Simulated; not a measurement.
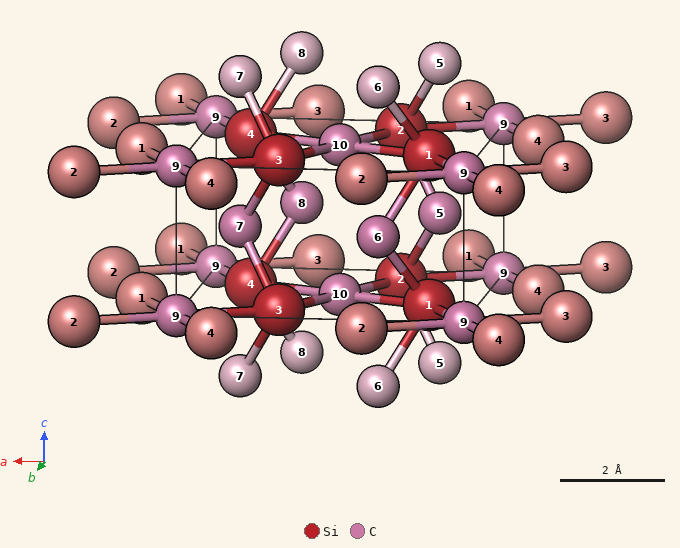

*The structure (ball-and-stick view of the cell of the calculation, seen at an oblique angle; neighbours outside the cell are drawn fainter; atoms are numbered from 1 in the order of the input). An atom can appear more than once, as a periodic image.*

## Si2C3: single-point calculation

The run: single-point calculation of Si2C3 (P4/mbm, 10 atoms in the cell). Method and program: DFT, PBE, plane waves, norm-conserving potentials, no spin polarisation.

The structure was made by a generator, so it may or may not be a known phase. Figures and captions count atoms from 1; the log counts them from 0 in places.

Input:
```yaml
crystal:
  lattice:
    - [5.5822385174, 0.0, 0.0]
    - [0.0, 5.5822385174, 0.0]
    - [0.0, 0.0, 2.9212941298]
  atoms:
    - { symbol: Si, position: [0.1668609282, 0.6668609282, 0.0] }
    - { symbol: Si, position: [0.3331390718, 0.1668609282, 0.0] }
    - { symbol: Si, position: [0.6668609282, 0.8331390718, 0.0] }
    - { symbol: Si, position: [0.8331390718, 0.3331390718, 0.0] }
    - { symbol: C, position: [0.1772636789, 0.3227363211, 0.5] }
    - { symbol: C, position: [0.3227363211, 0.8227363211, 0.5] }
    - { symbol: C, position: [0.8227363211, 0.6772636789, 0.5] }
    - { symbol: C, position: [0.6772636789, 0.1772636789, 0.5] }
    - { symbol: C, position: [0.0, 0.0, 0.0] }
    - { symbol: C, position: [0.5, 0.5, 0.0] }
basis:
  ecutwfc: 420
kpoints:
  mp_grid: { grid: [8, 8, 12] }
hamiltonian:
  xc: pbe
  pseudopotentials: { kind: nc, accuracy: standard }
scf:
  occupations: { method: gaussian, width: 0.1 }
output:
  forces: true
  eigenvalues: true
  stress: true
```

Hardware: 1 thread of AMD EPYC (Zen 3), 189 GiB of memory available, shared host.

Command:
```bash
dft run input.yaml --threads 1 --pin off --max-ram 2560MiB --backend cpu --events-out ev --progress --plain --runs-dir out
```

What the program printed:
```
Warning: basis.ecutwfc = 420 eV is below the records' recommended 1115.666836 eV, and the density's cutoff is lower with it unless basis.ecutrho_ratio is high enough to keep the records' density cutoff: compare with a run at a higher cutoff
Engine: dft, x86_64-unknown-linux-gnu
Pseudopotentials: kind: nc
Pseudopotential: Si, nc, valence charge 4, recommended cutoff 489.804952 eV (normal), Si.nc.paw (PseudoDojo's, or run here from an input of PseudoDojo's; its table is named by hamiltonian.pseudopotentials.accuracy)
Pseudopotential: C, nc, valence charge 4, recommended cutoff 1115.666836 eV (normal), C.nc.paw (PseudoDojo's, or run here from an input of PseudoDojo's; its table is named by hamiltonian.pseudopotentials.accuracy)
Functional definition: PBE
  parameter kappa = 0.804
  parameter beta = 0.06672455060314922
  exchange = pbe_x(kappa = kappa, mu = beta*pi^2/3)
  correlation = pbe_c(beta = beta)
Crystal: 10 atoms, lattice volume = 91.032 Å³
Basis set: ecut = 420 eV, 1781 PW (Γ), exchange–correlation on 80×80×40 points (8 copies of the dense FFT grid, shifted against one another)
Bands: 30, of which v1, the nominal top of the filled ones, is band 20 counted from 1 (19 counted from 0)
Symmetry: 16 space group operations
Space group: P4/mbm (ITA 127), of the structure as read, at distance tolerance 4.5e-5 Å
k-points: 105 of 768
Non-local potential: Si, projectors of the file, l = 0: 2, l = 1: 2, l = 2: 2
Non-local potential: C, projectors of the file, l = 0: 2, l = 1: 2
Initial density: superposition of atomic densities (chi_scale 0.1, normalization cell, long waves kept (reshape's long-wave potential 0.01 eV rms))
Initial wavefunctions: pseudopotential atomic-orbital guess
Functional: x = pbe(κ = 0.804, μ = 0.2195149727645171), c = pbe(β = 0.06672455060314922)
SCF iter   1: F=—  HF=-1417.822694 eV  |F-HF|=—  |Δ(HF+E_count)|=         —  Δρ=8.10e-2  dr2=5.03e0  ethr=3.10e-3  ⟨swp⟩=6.5  Hψ=15512  notcnv=0  defer=6
preconditioner: auto → Kerker (q_TF=auto, 2.379 Å⁻¹)  [metal: Δε(μ)=0.012 eV  Ē_g=9.967 eV  σ=0.100 eV  W_gap=0.07  n_scr=14 (ndim 8)  ℏωp=24.6 eV  f_vac=0.000  D(μ)=3.51/eV (n_scr^D=30)]
SCF iter   2: F=—  HF=-1416.736880 eV  |F-HF|=—  |Δ(HF+E_count)|=    1.09e0  Δρ=4.23e-2  dr2=1.17e0  ethr=3.10e-3  ⟨swp⟩=2.7  Hψ=6453  notcnv=0  defer=224
SCF iter   3: F=—  HF=-1416.419254 eV  |F-HF|=—  |Δ(HF+E_count)|=   3.18e-1  Δρ=1.14e-2  dr2=1.58e-1  ethr=2.93e-3  ⟨swp⟩=3.0  Hψ=5629  notcnv=0  defer=224
SCF iter   4: F=—  HF=-1416.389272 eV  |F-HF|=—  |Δ(HF+E_count)|=   3.00e-2  Δρ=3.13e-3  dr2=6.70e-3  ethr=3.96e-4  ⟨swp⟩=1.9  Hψ=4383  notcnv=0  defer=224
SCF iter   5: F=—  HF=-1416.388954 eV  |F-HF|=—  |Δ(HF+E_count)|=   3.18e-4  Δρ=7.36e-4  dr2=5.38e-4  ethr=1.67e-5  ⟨swp⟩=1.9  Hψ=5073  notcnv=0  defer=220
SCF iter   6: F=—  HF=-1416.389025 eV  |F-HF|=—  |Δ(HF+E_count)|=   7.11e-5  Δρ=1.22e-4  dr2=1.41e-5  ethr=1.34e-6  ⟨swp⟩=2.3  Hψ=4868  notcnv=0  defer=220
SCF iter   7: F=—  HF=-1416.388916 eV  |F-HF|=—  |Δ(HF+E_count)|=   1.09e-4  Δρ=1.55e-5  dr2=1.88e-7  ethr=3.54e-8  ⟨swp⟩=2.6  Hψ=5242  notcnv=0  defer=220
SCF iter   8: F=-1416.388916 eV  HF=-1416.388916 eV  |F-HF|=7.21e-11  |Δ(HF+E_count)|=   1.66e-8  Δρ=1.78e-6  dr2=1.44e-9  ethr=2.50e-10  ⟨swp⟩=10.5  Hψ=14182  notcnv=0
SCF 1 converged in 8 iterations: F = -1416.388916 eV  dr2 = 1.44e-9
```

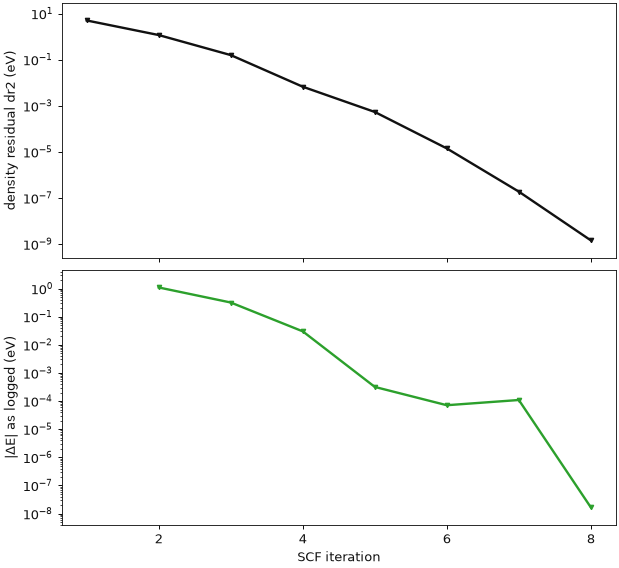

*Convergence of the self-consistent field: density residual dr2 and size of the energy change against the SCF iteration.*

The residual falls at every step.

```
SCF converged after 8 iterations
Free energy (F): -1416.388916 eV
Harris-Foulkes:  -1416.388916 eV  (|F-HF|=7.21e-11)
Internal energy: -1416.372167 eV  (E = F + TS)
E sigma→0 (E₀):  -1416.380541 eV
Entropy (-TS):   -0.016748 eV (-1.675 meV/atom)
Fermi energy:    11.610506 eV
--- Per-component energies (eV) ---
  E_band       = 192.659646
  E_kinetic    = 778.414037
  E_local      = -276.519174  (includes V_loc(G=0)·N_el)
  E_nonlocal   = 60.521681
  E_hartree    = 90.775777
  E_xc         = -510.053116
  E_vxc        = -551.308655  (∫ρ·V_xc dr)
  E_ewald      = -1559.511371
  E_smearing   = -0.016748  (= −TS)
  E_closure    = 0.000000  (closes the sum)
  Σ components = -1416.388916   (vs F -1416.388916, Δ=0.00e0)
--- Forces (eV/Å), atoms counted from 1 ---
  atom   1  Si    -0.20305447    -0.20305447     0.00000000
  atom   2  Si     0.20305447    -0.20305447     0.00000000
  atom   3  Si    -0.20305447     0.20305447     0.00000000
  atom   4  Si     0.20305447     0.20305447     0.00000000
  atom   5  C     -0.10724786     0.10724786     0.00000000
  atom   6  C      0.10724786     0.10724786     0.00000000
  atom   7  C      0.10724786    -0.10724786     0.00000000
  atom   8  C     -0.10724786    -0.10724786     0.00000000
  atom   9  C      0.00000000     0.00000000     0.00000000
  atom  10  C      0.00000000    -0.00000000     0.00000000
  max |Σ_I F_I| component: 8.33e-17 eV/Å
--- Stress (GPa, compression-positive) ---
        2.362752       0.000000       0.000000
        0.000000       2.362752       0.000000
        0.000000       0.000000       2.240360
  P = ⅓ Tr σ = 2.3220 GPa (23.220 kbar)
--- Band table (eV; the first three rows and the last of 105) ---
  k-point 0: bands = ["-5.8484", "-2.3828", "-2.3828", "-1.5822", "-0.7381", "1.3431", "2.6313", "3.2075", "3.2075", "7.6970", "7.7442", "9.5047", "9.5047", "10.0041", "10.0041", "10.5369", "10.5369", "10.7557", "11.3453", "11.5374", "12.1754", "13.3667", "13.3667", "13.5704", "14.4369", "15.1148", "15.6587", "16.8008", "16.8008", "16.8272"]
  k-point 1: bands = ["-5.7401", "-2.2814", "-2.2814", "-1.5013", "-0.6456", "1.4479", "2.6086", "3.3104", "3.3104", "6.5976", "8.4901", "8.6096", "8.6096", "9.9169", "9.9169", "10.1384", "10.5487", "11.1961", "11.1961", "11.4257", "12.8753", "13.3067", "13.3067", "13.6139", "14.0117", "14.4249", "15.7353", "16.3701", "16.3701", "17.3833"]
  k-point 2: bands = ["-5.4231", "-1.9734", "-1.9734", "-1.2534", "-0.3551", "1.7563", "2.4008", "3.6198", "3.6198", "5.4813", "7.1141", "7.1141", "8.8192", "8.9790", "9.1402", "9.9502", "9.9502", "11.6630", "11.8206", "11.8206", "12.2092", "12.9667", "12.9667", "13.0152", "13.6303", "14.7304", "15.7810", "15.7810", "15.9569", "18.5514"]
  k-point 104: bands = ["-1.0986", "-1.0986", "-0.3043", "-0.3043", "0.0878", "0.0878", "0.6434", "0.6434", "6.5661", "6.5661", "7.0218", "7.0218", "7.3413", "7.3413", "7.7690", "7.7690", "9.0928", "9.0928", "9.5277", "9.5277", "9.9712", "9.9712", "11.5478", "11.5478", "13.3060", "13.3060", "13.7870", "13.7870", "17.9210", "17.9210"]
```

Summary:

```csv
quantity,value
outcome,converged
space group (tolerance 0.01 Å),P4/mbm (127)
electrons treated,40
free energy,−1416.3889 eV
Fermi energy,11.611 eV
gap on the k-point mesh,none (metallic)
pressure,2.32 GPa
largest force (length of the vector),0.287 eV/Å
wall time,28 s
peak memory,0.43 GiB
```

Notes:

Settings chosen away from the usual ones: hamiltonian.pseudopotentials set to {"kind": "nc", "accuracy": "standard"}. These settings are looser than, or depart from, a standard set-up, so the numbers are not reference values for this system. Warnings of the run: the cutoff is below the recommended one.
